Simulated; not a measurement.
## Si7 (charge −1): single-point calculation

- system: Si7, charge −1, multiplicity 2
- method: UKS wB97M-V/aug-cc-pVDZ

The geometry comes from this level: PBE-D4/def2-SVPD. Figures and captions count atoms from 1; the log counts them from 0 in places.

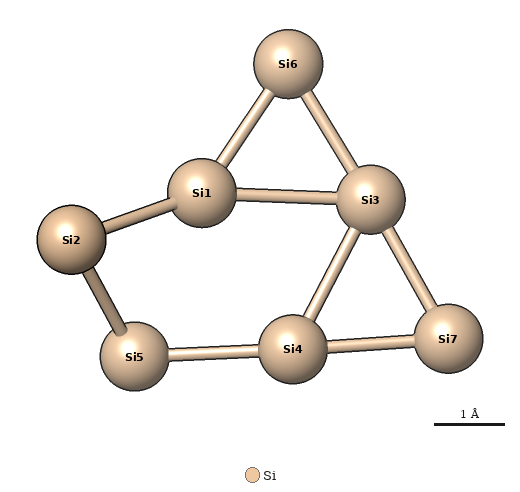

**Figure 1.** The structure (ball-and-stick view, seen at a tilt; atoms are numbered from 1 in the order of the input). Bond lengths as drawn: Si–Si 2.26 to 2.47 Å.

Input file
```yaml
crystal:
  periodic: [false, false, false]
  atoms:
    - {symbol: Si, position_ang: [0.066827, 1.066904, -0.414146]}
    - {symbol: Si, position_ang: [0.463336, 2.636469, 1.219141]}
    - {symbol: Si, position_ang: [0.289131, -1.231805, -1.285018]}
    - {symbol: Si, position_ang: [-0.308309, -1.035060, 1.095125]}
    - {symbol: Si, position_ang: [-1.080276, 0.984369, 1.879975]}
    - {symbol: Si, position_ang: [0.476999, 0.622236, -2.627322]}
    - {symbol: Si, position_ang: [0.092302, -3.043103, 0.132234]}
basis:
  gaussian: {orbitals: aug-cc-pVDZ, final_grid: {core_spheres: 8, valence_spheres: 7, degree: 23}}
total_charge: -1
magnetization: {spin_polarized: true, initial_magnetization: 1}
hamiltonian: {xc: {name: wB97M-V}}
scf: {lower_state_search: off}
output: {forces: true}
```

Run as:
```bash
dft run in.yaml --threads 4 --pin off --events-out ev --progress --plain --max-ram 4787MiB
```

Output
```
Functional definition: wB97M-V
  name "wB97M-V"
  cite "Mardirossian & Head-Gordon, J. Chem. Phys. 144, 214110 (2016) doi:10.1063/1.4952647"
  cite "Becke, J. Chem. Phys. 107, 8554 (1997) doi:10.1063/1.475007"
  cite "Vydrov & Van Voorhis, J. Chem. Phys. 133, 244103 (2010) doi:10.1063/1.3521275"
  # Of w^i u^j: cxij and so on, Table III.
  parameter omega = 0.3/bohr
  parameter cx = 0.15
  parameter cx01 = 1.007
  parameter cx10 = 0.259
  parameter css00 = 0.443
  parameter css04 = -1.437
  parameter css10 = -4.535
  parameter css20 = -3.390
  parameter css43 = 4.278
  parameter cos00 = 1.000
  parameter cos10 = 1.358
  parameter cos20 = 2.924
  parameter cos21 = -8.812
  parameter cos60 = -1.390
  parameter cos61 = 9.142
  parameter b = 6.0
  parameter c = 0.01
  gx(w, u) = 1 - cx + cx01*u + cx10*w
  gss(w, u) = css00 + css04*u^4 + css10*w + css20*w^2 + css43*w^4*u^3
  gos(w, u) = cos00 + cos10*w + (cos20 + cos21*u)*w^2 + (cos60 + cos61*u)*w^6
  exchange = spin_sum(e_x_unif_sr(omega)*gx(b97_w, b97_u_x)) + cx*exact_x_sr(omega) + exact_x_lr(omega)
  correlation = spin_sum(e_c_pw_mod_same_spin*gss(b97_w, b97_u_same))
      + integral(e_c_pw_mod_opposite_spin*gos(b97_w_opposite, b97_u_opposite)) + vv10(b, c)
these checks for a lower state are left out or cut short: stability, starts, cluster_reference, orbital_swaps, neighbouring_geometries, increment
1960 factors; integrals over basis functions are off by at most 4.8e-4 eV
854 factors; integrals over basis functions are off by at most 9.7e-6 eV
mean field evaluation 1: about -55138.1157 eV, gradient 6.5e0 eV
mean field evaluation 2: about -55138.7683 eV, gradient 3.3e0 eV
mean field evaluation 4: about -55138.9463 eV, gradient 7.5e-1 eV
mean field evaluation 8: about -55138.9774 eV, gradient 1.2e-1 eV
mean field evaluation 16: about -55138.9796 eV, gradient 7.2e-3 eV
mean field evaluation 32: about -55138.9796 eV, gradient 4.4e-5 eV
mean field -55138.97961640 eV, -2026.3201263598 hartree, gradient 9.0e-6 eV, S^2 0.772022; 0 other end points of the search recorded, 0 dependent functions left out
the calculation of the forces begins
reference -55138.97967775 eV, -2026.3201286145 hartree; 50, 49 occupied and 139, 140 virtual orbitals, 1960 factors
Total energy: -55138.97967775 eV, -2026.3201286145 hartree
Atom 0 at     0.066827     1.066904    -0.414146 Å, force     0.037510     0.055339    -0.176868 eV/Å
Atom 1 at     0.463336     2.636469     1.219141 Å, force    -0.138345    -0.274633     0.053264 eV/Å
Atom 2 at     0.289131    -1.231805    -1.285018 Å, force     0.049932    -0.043024    -0.066426 eV/Å
Atom 3 at    -0.308309    -1.035060     1.095125 Å, force     0.163951    -0.169406    -0.065814 eV/Å
Atom 4 at    -1.080276     0.984369     1.879975 Å, force     0.007280     0.227642     0.049912 eV/Å
Atom 5 at     0.476999     0.622236    -2.627322 Å, force    -0.040932    -0.056623     0.163451 eV/Å
Atom 6 at     0.092302    -3.043103     0.132234 Å, force    -0.079396     0.260705     0.042481 eV/Å
Dipole moment:    -0.014930    -0.096075     0.118494 e Å
Checks for a lower state left out: stability, starts, cluster_reference, orbital_swaps, neighbouring_geometries, increment
```

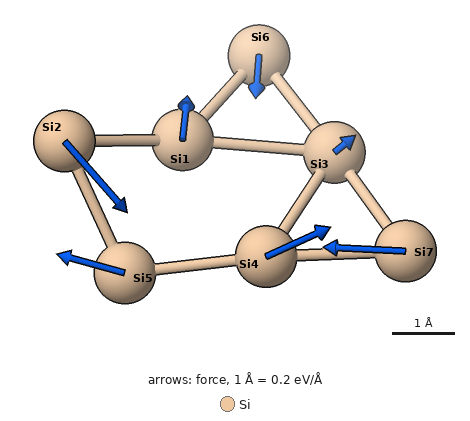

**Figure 2.** Forces on the atoms as blue arrows (ball-and-stick view, seen at a tilt; atoms are numbered from 1 in the order of the input). The largest act on Si2 (0.31 eV/Å); Si7 (0.28 eV/Å); Si4 (0.24 eV/Å); Si5 (0.23 eV/Å), among others. The geometry is not a stationary point of this energy.

Results in brief

```json
{"quantity": "outcome", "value": "converged"}
{"quantity": "total energy", "value": "−55138.9797 eV"}
{"quantity": "⟨S²⟩", "value": "0.772"}
{"quantity": "largest force (length of the vector)", "value": "0.312 eV/Å"}
{"quantity": "hardware", "value": "4 threads of Arm Neoverse V2, 23 GiB of memory available, shared host"}
{"quantity": "wall time", "value": "22 s (CPU time 83 s)"}
{"quantity": "peak memory", "value": "1.1 GiB"}
```
